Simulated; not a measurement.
# An interstitial H atom in GaN: computed EPR spectrum

Density-functional theory (PBE) gave the hyperfine couplings of this centre in GaN (spin 1/2), and a spin Hamiltonian with them the powder spectrum at 9.7 GHz, with a chosen line width of 1 mT. Nothing here is fitted to an experiment.

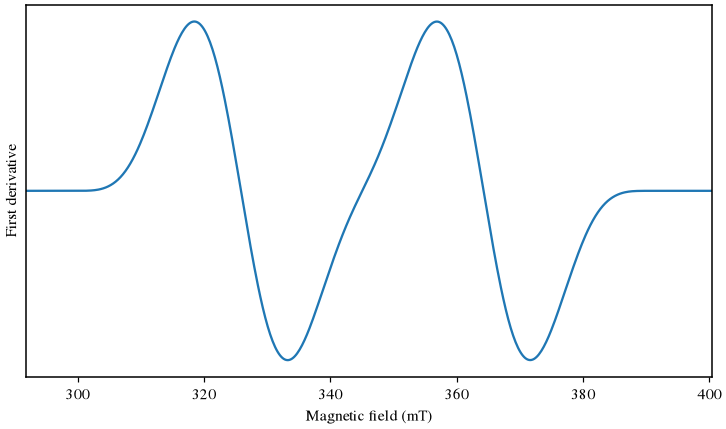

| nucleus | number | distance from the H atom (Å) | abundance (%) | A_iso (MHz) | principal values (MHz) |
| --- | --- | --- | --- | --- | --- |
| ¹H | 1 | 0.00 | 99.99 | 1072.5 | 1072.0, 1072.3, 1073.1 |
| ⁶⁹Ga | 2 | 4.08 | 60.11 | 81.9 | 81.4, 81.6, 82.5 |
| ⁶⁹Ga | 2 | 2.01 | 60.11 | −52.7 | −54.2, −54.0, −49.8 |
| ⁶⁹Ga | 1 | 2.02 | 60.11 | −47.2 | −48.7, −48.5, −44.4 |
| ¹⁴N | 1 | 2.15 | 99.63 | 15.7 | 13.5, 13.5, 20.1 |
| ¹⁴N | 2 | 2.16 | 99.63 | 15.0 | 13.1, 13.1, 19.0 |

The strongest coupling in the table to an abundant isotope is that of the ¹H nucleus: 1072 MHz or 38.3 mT. By itself it splits the signal into 2 lines. With PBE0 the isotropic part of this coupling is 1191.4 in place of 1072.5 MHz, so it depends on the functional. Only the six kinds of nuclei with the strongest couplings are listed. Without any nuclei the signal would lie at 346.1 mT (g = 2.0023). The g value is the free electron's, not a computed one. The cell has 33 atoms, which puts neighbouring centres 7.6 Å apart. That is far more crowded than in a dilute crystal. Atoms that lie as near to a neighbouring centre as to this one are left out.

Measured cost of this study's runs, whether or not they are used above (Ga16HN16, 33 atoms, k-mesh 2×2×2), on shared hosts:

| program | run | level | cutoff | hardware | wall time |
| --- | --- | --- | --- | --- | --- |
| unnamed code | relaxation of atoms and fields at the nuclei | PBE, spin-polarised | 420 eV | 4 threads of Arm Neoverse V2 | 46 s |
| unnamed code | SCF and fields at the nuclei | PBE, spin-polarised | 420 eV | 4 threads of Arm Neoverse V2 | 25 s |
| unnamed code | SCF and fields at the nuclei | LDA, spin-polarised | 420 eV | 4 threads of Arm Neoverse V2 | 17 s |
| unnamed code | SCF and fields at the nuclei | PBE0, spin-polarised | 420 eV | 4 threads of Arm Neoverse V2 | 6.2 min |
